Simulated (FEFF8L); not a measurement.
# EXAFS of KFe₂Se₂ at the Fe K edge

KFe₂Se₂ (space group I4/mmm, No. 139); a = 3.784 Å and c = 14.906 Å. The EXAFS of the Fe atoms was computed with FEFF from the structure: scattering paths within 5.2 Å, amplitude factor 1. Left: the oscillations, weighted by k². Right: the size of their Fourier transform over k from 3 to 14.5 1/Å. Ticks at the foot mark the neighbours' distances.

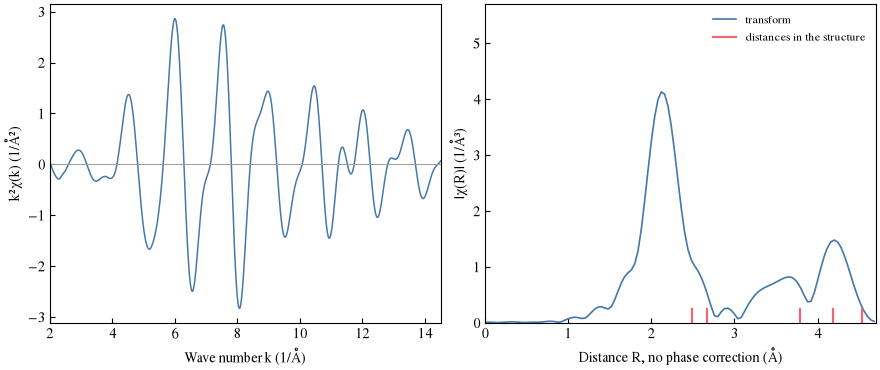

The nearest neighbours are four Se at 2.49 Å, four Fe at 2.68 Å, four Fe at 3.78 Å and four K at 4.18 Å. The transform's peaks needn't stand at these distances: no phase correction is made, shells interfere, scattering over several neighbours adds peaks of its own, and a heavy neighbour alone can give two peaks. Thermal motion is put in for 77 K by a Debye model, whose Debye temperature of 340 K is assumed. As all pairs share one Debye temperature, stiff bonds come out too soft and soft ones too stiff. The cell is a computed one, so distances may differ a little from measured ones.

The run (FEFF8L, EXAFS paths, KFe2Se2, core hole full) took 1.1 s on 1 thread of AMD EPYC 7R43 (Zen 3), shared host.
